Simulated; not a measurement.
**B2H (quartet): correlated methods under varied settings at scale of all distances = 1.310**

Aim: run B2H (quartet) at one geometry under a spread of methods and options, and see what each costs and gives.

The runs use an electronic-structure code, Gaussian basis; the settings change from run to run.

14 further runs of the same task are left out: 14 that didn't finish.

### 1 The geometry

The geometry derives from a PBE0/def2-TZVP stationary point (not a proven minimum). All distances are scaled together.

3 atoms, charge 0, spin multiplicity 4.

Atoms are counted from 1 here; the program's logs count them from 0.

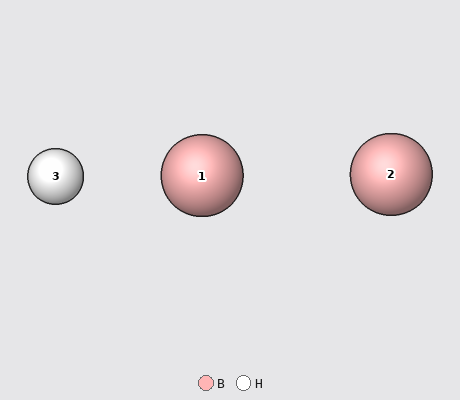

The structure; boron pink, hydrogen white; atoms are numbered from 1 in the order of the file.

### 2 CASCI(5,8)/6-31G

Input file in.yaml:

```yaml
crystal:
  periodic: [false, false, false]
  atoms:
    - {symbol: B, position_ang: [0.000000, 0.000000, 0.149419]}
    - {symbol: B, position_ang: [0.000000, 0.000000, -1.842341]}
    - {symbol: H, position_ang: [0.000000, 0.000000, 1.692922]}
basis:
  gaussian: {orbitals: 6-31G}
magnetization: {spin_polarized: false, initial_magnetization: 3}
correlation: {active_space: {window: {electrons: 5, orbitals: 8}, fixed_orbitals: true}}
scf: {lower_state_search: off}
output: {forces: true}
```

Started as:

```bash
> dft run in.yaml --threads 1 --pin off --events-out ev --progress --plain --max-ram 2393MiB
```

Log:

```text
Functional definition: HF
  name "HF"
  cite "Fock, Z. Phys. 61, 126 (1930) doi:10.1007/BF01340294"
  parent pbe
  exchange = exact_x
  correlation = 0
these checks for a lower state are left out or cut short: starts, cluster_reference, orbital_swaps, neighbouring_geometries, increment
284 factors; integrals over basis functions are off by at most 3.0e-4 eV
mean field evaluation 1: about -1349.6489 eV, gradient 6.5e0 eV
mean field evaluation 2: about -1349.6501 eV, gradient 6.5e0 eV
mean field evaluation 4: about -1350.7665 eV, gradient 1.9e0 eV
mean field evaluation 8: about -1351.0630 eV, gradient 8.8e-1 eV
mean field evaluation 16: about -1351.0918 eV, gradient 9.2e-3 eV
mean field evaluation 32: about -1351.1686 eV, gradient 2.7e-6 eV
mean field -1351.16860536 eV, -49.6545303918 hartree, gradient 2.7e-6 eV, S^2 3.750000; 0 other end points of the search recorded, 0 dependent functions left out
reference -1351.16860536 eV, -49.6545303918 hartree; 7, 4 occupied and 13, 16 virtual orbitals, 284 factors
state -1352.21759865 eV, -49.6930801843 hartree
the calculation of the forces begins
Total energy: -1352.21759865 eV, -49.6930801843 hartree
Atom 0 at     0.000000     0.000000     0.149419 Å, force     0.000000     0.000000    -1.405929 eV/Å
Atom 1 at     0.000000     0.000000    -1.842341 Å, force     0.000000    -0.000000     5.375990 eV/Å
Atom 2 at     0.000000     0.000000     1.692922 Å, force    -0.000000    -0.000000    -3.970061 eV/Å
Dipole moment:     0.000000    -0.000000     0.106240 e Å
Checks for a lower state left out: starts, cluster_reference, orbital_swaps, neighbouring_geometries, increment
```

Run time: 0.18 s. Hardware: 1 thread of Arm Neoverse V2, shared host.

From the report: 160 determinants; active occupations 1.95, 1.00, 0.95, 0.95, 0.05, 0.05, 0.03, 0.01.

### 3 MRCISD+Q(7,7)/6-31G

Input file in.yaml:

```yaml
crystal:
  periodic: [false, false, false]
  atoms:
    - {symbol: B, position_ang: [0.000000, 0.000000, 0.149419]}
    - {symbol: B, position_ang: [0.000000, 0.000000, -1.842341]}
    - {symbol: H, position_ang: [0.000000, 0.000000, 1.692922]}
basis:
  gaussian: {orbitals: 6-31G, point_charges: [{charge: -1.00, position_ang: [2.761, 0.174, -0.827]}]}
magnetization: {spin_polarized: false, initial_magnetization: 3}
correlation: {method: fic_mrcisd_q, electrons: outside_noble_gas, active_space: {window: {electrons: 7, orbitals: 7}, states: [{multiplicity: 4, weights: [1, 1]}], root: 1}}
```

Same command.

Log (excerpt; [...] marks lines left out):

```text
Functional definition: HF
  name "HF"
  cite "Fock, Z. Phys. 61, 126 (1930) doi:10.1007/BF01340294"
  parent pbe
[...]
445 factors; integrals over basis functions are off by at most 1.4e-7 eV
[...]
mean field -1351.34477439 eV, -49.6610044845 hartree, gradient 1.4e-6 eV, S^2 3.750000; 6 other end points of the search recorded, 0 dependent functions left out
reference -1351.34477439 eV, -49.6610044845 hartree; 7, 4 occupied and 13, 16 virtual orbitals, 445 factors
state -1352.45468185 eV, -49.7017928312 hartree
state -1351.38056269 eV, -49.6623196803 hartree
contracted CI cycle   1: correlation 0.00000000 eV, 0.0000000000 hartree, residual 7.84e0 eV
contracted CI cycle   2: correlation -1.65804279 eV, -0.0609319487 hartree, residual 2.47e0 eV
contracted CI cycle   3: correlation -1.86455762 eV, -0.0685212286 hartree, residual 1.05e0 eV
[...]
contracted CI cycle   2: correlation -1.39347887 eV, -0.0512094038 hartree, residual 2.08e0 eV
contracted CI cycle   3: correlation -1.51085408 eV, -0.0555228634 hartree, residual 7.06e-1 eV
contracted CI cycle   4: correlation -1.52381709 eV, -0.0559992450 hartree, residual 2.02e-1 eV
contracted CI cycle   5: correlation -1.52487205 eV, -0.0560380141 hartree, residual 5.28e-2 eV
contracted CI cycle   6: correlation -1.52495534 eV, -0.0560410752 hartree, residual 1.75e-2 eV
contracted CI cycle   7: correlation -1.52497143 eV, -0.0560416662 hartree, residual 1.16e-2 eV
contracted CI cycle   8: correlation -1.52497926 eV, -0.0560419540 hartree, residual 7.32e-3 eV
contracted CI cycle   9: correlation -1.52498078 eV, -0.0560420099 hartree, residual 2.40e-3 eV
contracted CI cycle  10: correlation -1.52498092 eV, -0.0560420150 hartree, residual 7.47e-4 eV
state -1351.38056269 eV, -49.6623196803 hartree; corrected -1352.98174225 eV, -49.7211619438 hartree
Total energy: -1352.98174225 eV, -49.7211619438 hartree
```

It took 1.7 s on 1 thread of Arm Neoverse V2, shared host.

From the report: 441 determinants; active occupations (of the averaged states) 2.00, 1.93, 1.00, 0.99, 0.52, 0.51, 0.05.

### 4 CCSD on UHF/6-31G*

Input file in.yaml:

```yaml
crystal:
  periodic: [false, false, false]
  atoms:
    - {symbol: B, position_ang: [0.000000, 0.000000, 0.149419]}
    - {symbol: B, position_ang: [0.000000, 0.000000, -1.842341]}
    - {symbol: H, position_ang: [0.000000, 0.000000, 1.692922]}
basis:
  gaussian: {orbitals: "6-31G*"}
magnetization: {spin_polarized: true, initial_magnetization: 3}
correlation: {method: ccsd, electrons: all, diis_vectors: 2}
```

Launched as before.

Log (excerpt; [...] marks lines left out):

```text
Functional definition: HF
  name "HF"
  cite "Fock, Z. Phys. 61, 126 (1930) doi:10.1007/BF01340294"
  parent pbe
[...]
314 factors; integrals over basis functions are off by at most 9.8e-4 eV
[...]
mean field -1351.48777266 eV, -49.6662595741 hartree, gradient 3.1e-6 eV, S^2 3.775211; 5 other end points of the search recorded, 0 dependent functions left out
determinant -1351.48777266 eV, -49.6662595741 hartree, with singles and doubles -1355.48573936 eV, -49.8131821403 hartree
determinant -1351.34852173 eV, -49.6611421967 hartree, with singles and doubles -1355.49866390 eV, -49.8136571082 hartree
determinant -1350.26707168 eV, -49.6213996404 hartree, with singles and doubles -1353.49085394 eV, -49.7398714532 hartree
determinant -1348.13717435 eV, -49.5431273571 hartree, with singles and doubles -1352.77138265 eV, -49.7134313709 hartree
determinant -1348.05267496 eV, -49.5400220618 hartree, with singles and doubles -1351.84400631 eV, -49.6793509191 hartree
determinant -1351.48777266 eV, -49.6662595741 hartree, with singles and doubles -1355.49438142 eV, -49.8134997300 hartree
determinant -1351.34852173 eV, -49.6611421967 hartree, with singles and doubles -1355.49894839 eV, -49.8136675631 hartree
reference -1351.34852173 eV, -49.6611421967 hartree; 7, 4 occupied and 25, 28 virtual orbitals, 314 factors
second order -3.36703171 eV of doubles, -0.00000000 eV of singles
cycle   1  -4.15042756 eV  change   -9.0e-7 eV  update   1.8e-6
Total energy: -1355.49894929 eV, -49.8136675963 hartree
```

It took 1.4 s on 1 thread of Arm Neoverse V2, shared host.

From the report: ⟨S²⟩ of the determinant 3.764 (pure quartet: 3.75); correlation -4.1504 eV; T1 0.037; largest double amplitude 0.15.

### 5 CASSCF(3,5)/6-31G

Input file in.yaml:

```yaml
crystal:
  periodic: [false, false, false]
  atoms:
    - {symbol: B, position_ang: [0.000000, 0.000000, 0.149419]}
    - {symbol: B, position_ang: [0.000000, 0.000000, -1.842341]}
    - {symbol: H, position_ang: [0.000000, 0.000000, 1.692922]}
basis:
  gaussian: {orbitals: 6-31G}
magnetization: {spin_polarized: false, initial_magnetization: 3}
correlation: {active_space: {window: {electrons: 3, orbitals: 5}}}
scf: {lower_state_search: full}
output: {forces: true}
```

Same command.

Log (excerpt; [...] marks lines left out):

```text
Functional definition: HF
  name "HF"
  cite "Fock, Z. Phys. 61, 126 (1930) doi:10.1007/BF01340294"
  parent pbe
[...]
284 factors; integrals over basis functions are off by at most 3.0e-4 eV
[...]
mean field -1351.16860536 eV, -49.6545303918 hartree, gradient 2.7e-6 eV, S^2 3.750000; 8 other end points of the search recorded, 0 dependent functions left out
reference -1351.16860536 eV, -49.6545303918 hartree; 7, 4 occupied and 13, 16 virtual orbitals, 284 factors
state -1351.73117629 eV, -49.6752044925 hartree
[...]
Total energy: -1351.73117629 eV, -49.6752044925 hartree
Atom 0 at     0.000000     0.000000     0.149419 Å, force    -0.000000    -0.000000    -1.446487 eV/Å
Atom 1 at     0.000000     0.000000    -1.842341 Å, force    -0.000000     0.000000     5.915571 eV/Å
Atom 2 at     0.000000     0.000000     1.692922 Å, force     0.000000    -0.000000    -4.469084 eV/Å
Dipole moment:    -0.000000    -0.000000     0.037825 e Å
```

It took 0.27 s on 1 thread of Arm Neoverse V2, shared host.

From the report: 10 determinants; active occupations 1.00, 0.92, 0.92, 0.08, 0.08.

### 6 CCSD on UHF/6-31G

Input file in.yaml:

```yaml
crystal:
  periodic: [false, false, false]
  atoms:
    - {symbol: B, position_ang: [0.000000, 0.000000, 0.149419]}
    - {symbol: B, position_ang: [0.000000, 0.000000, -1.842341]}
    - {symbol: H, position_ang: [0.000000, 0.000000, 1.692922]}
basis:
  gaussian: {orbitals: 6-31G, point_charges: [{charge: -1.00, position_ang: [3.809, -0.645, 0.256]}]}
magnetization: {spin_polarized: true, initial_magnetization: 3}
correlation: {method: ccsd, electrons: all, diis_vectors: 1}
```

Same command.

Log (excerpt; [...] marks lines left out):

```text
Functional definition: HF
  name "HF"
  cite "Fock, Z. Phys. 61, 126 (1930) doi:10.1007/BF01340294"
  parent pbe
[...]
284 factors; integrals over basis functions are off by at most 3.0e-4 eV
[...]
mean field -1351.34923686 eV, -49.6611684774 hartree, gradient 3.2e-6 eV, S^2 3.772289; 15 other end points of the search recorded, 0 dependent functions left out
determinant -1351.34923686 eV, -49.6611684774 hartree, with singles and doubles -1354.46101411 eV, -49.7755241819 hartree
determinant -1351.27649179 eV, -49.6584951451 hartree, with singles and doubles -1354.45616862 eV, -49.7753461134 hartree
determinant -1351.22455333 eV, -49.6565864421 hartree, with singles and doubles -1354.45537803 eV, -49.7753170597 hartree
determinant -1350.21815050 eV, -49.6196018200 hartree, with singles and doubles -1352.49756064 eV, -49.7033685977 hartree
[...]
determinant -1348.06060250 eV, -49.5403133935 hartree, with singles and doubles -1350.78303901 eV, -49.6403610899 hartree
determinant -1348.04111445 eV, -49.5395972211 hartree, with singles and doubles -1351.72673613 eV, -49.6750413195 hartree
determinant -1347.99677801 eV, -49.5379678867 hartree, with singles and doubles -1351.75361941 eV, -49.6760292617 hartree
determinant -1351.34923686 eV, -49.6611684774 hartree, with singles and doubles -1354.46306726 eV, -49.7755996336 hartree
determinant -1351.27649179 eV, -49.6584951451 hartree, with singles and doubles -1354.45769318 eV, -49.7754021398 hartree
determinant -1351.22455333 eV, -49.6565864421 hartree, with singles and doubles -1354.45469858 eV, -49.7752920906 hartree
reference -1351.34923686 eV, -49.6611684774 hartree; 7, 4 occupied and 13, 16 virtual orbitals, 284 factors
second order -1.98818136 eV of doubles, -0.00000000 eV of singles
cycle   1  -3.11383263 eV  change   -2.2e-6 eV  update   4.0e-6
Total energy: -1354.46306950 eV, -49.7755997159 hartree
```

Wall time 0.96 s (1 thread of Arm Neoverse V2, shared host).

From the report: ⟨S²⟩ of the determinant 3.772 (pure quartet: 3.75); correlation -3.1138 eV; T1 0.086; largest double amplitude 0.18.

### 7 CCSDT(Q) on ROHF/6-31G

Input file in.yaml:

```yaml
crystal:
  periodic: [false, false, false]
  atoms:
    - {symbol: B, position_ang: [0.000000, 0.000000, 0.149419]}
    - {symbol: B, position_ang: [0.000000, 0.000000, -1.842341]}
    - {symbol: H, position_ang: [0.000000, 0.000000, 1.692922]}
basis:
  gaussian: {orbitals: 6-31G}
magnetization: {spin_polarized: false, initial_magnetization: 3}
correlation: {method: ccsdt_q, electrons: outside_noble_gas, diis_vectors: 4}
accuracy: high
```

The command is unchanged.

Log (excerpt; [...] marks lines left out):

```text
Functional definition: HF
  name "HF"
  cite "Fock, Z. Phys. 61, 126 (1930) doi:10.1007/BF01340294"
  parent pbe
[...]
459 factors; integrals over basis functions are off by at most 3.2e-9 eV
[...]
mean field -1351.16865796 eV, -49.6545323249 hartree, gradient 6.2e-8 eV, S^2 3.750000; 8 other end points of the search recorded, 0 dependent functions left out
[...]
determinant -1351.16865796 eV, -49.6545323249 hartree, with singles and doubles -1354.34178586 eV, -49.7711426244 hartree
determinant -1351.09187035 eV, -49.6517104323 hartree, with singles and doubles -1354.34243861 eV, -49.7711666126 hartree
determinant -1349.84554244 eV, -49.6059087264 hartree, with singles and doubles -1352.20795610 eV, -49.6927258271 hartree
determinant -1347.84279521 eV, -49.5323091233 hartree, with singles and doubles -1351.61266789 eV, -49.6708493889 hartree
determinant -1347.67929016 eV, -49.5263004234 hartree, with singles and doubles -1350.54382452 eV, -49.6315701198 hartree
determinant -1351.16865796 eV, -49.6545323249 hartree, with singles and doubles -1354.34298240 eV, -49.7711865967 hartree
determinant -1351.09187035 eV, -49.6517104323 hartree, with singles and doubles -1354.34214518 eV, -49.7711558293 hartree
2 core orbitals not correlated: weight in the atoms' cores, before any rotation towards them, 1.000 or more for the frozen orbitals, at most 0.000 for the correlated occupied ones
reference -1351.09187035 eV, -49.6517104323 hartree; 5, 2 occupied and 13, 16 virtual orbitals, 459 factors
second order -2.38491760 eV of doubles, -0.01925972 eV of singles
cycle   1  -2.82324101 eV  change   -4.2e-1 eV  update   1.0e-1
[...]
cycle  34  -3.43417975 eV  change   3.8e-10 eV  update  5.6e-10
perturbative correction -0.01952719 eV, -0.0007176111 hartree
Total energy: -1354.54557729 eV, -49.7786318213 hartree
```

Run time: 2.6 s. Hardware: 1 thread of Arm Neoverse V2, shared host.

From the report: correlation -3.4537 eV; T1 0.062; largest double amplitude 0.17.

### 8 The runs in one table

Where basis and cores are those of an earlier FCI/6-31G run (-1354.5568 eV), and the state is the same kind, the miss against it is given.

```csv
level,correlated,functions,energy (eV),from FCI (meV),time
"CASCI(5,8)/6-31G",,20,-1352.2176,2339.2,0.18 s
"MRCISD+Q(7,7)/6-31G (excited root 1 of an average, beside a point charge)",outside noble gas,20,-1352.9817,,1.7 s
CCSD on UHF/6-31G*,all,32,-1355.4989,,1.4 s
"CASSCF(3,5)/6-31G",,20,-1351.7312,2825.7,0.27 s
CCSD on UHF/6-31G (beside a point charge),all,20,-1354.4631,,0.96 s
CCSDT(Q) on ROHF/6-31G,outside noble gas,20,-1354.5456,11.3,2.6 s
```

### 9 Outcome

| quantity | value |
| --- | --- |
| runs | 6 |
| quickest | CASCI(5,8)/6-31G, 0.18 s |
| slowest | CCSDT(Q) on ROHF/6-31G, 2.6 s |

**Reading.** Total energies in different bases, with other cores or another treatment of relativity can't be set against each other. CCSDT(Q) on ROHF/6-31G took 15 times as long as CASCI(5,8)/6-31G; the jobs differ in more than the method. Hartree-Fock, CASSCF and CASCI lack dynamic correlation by design.
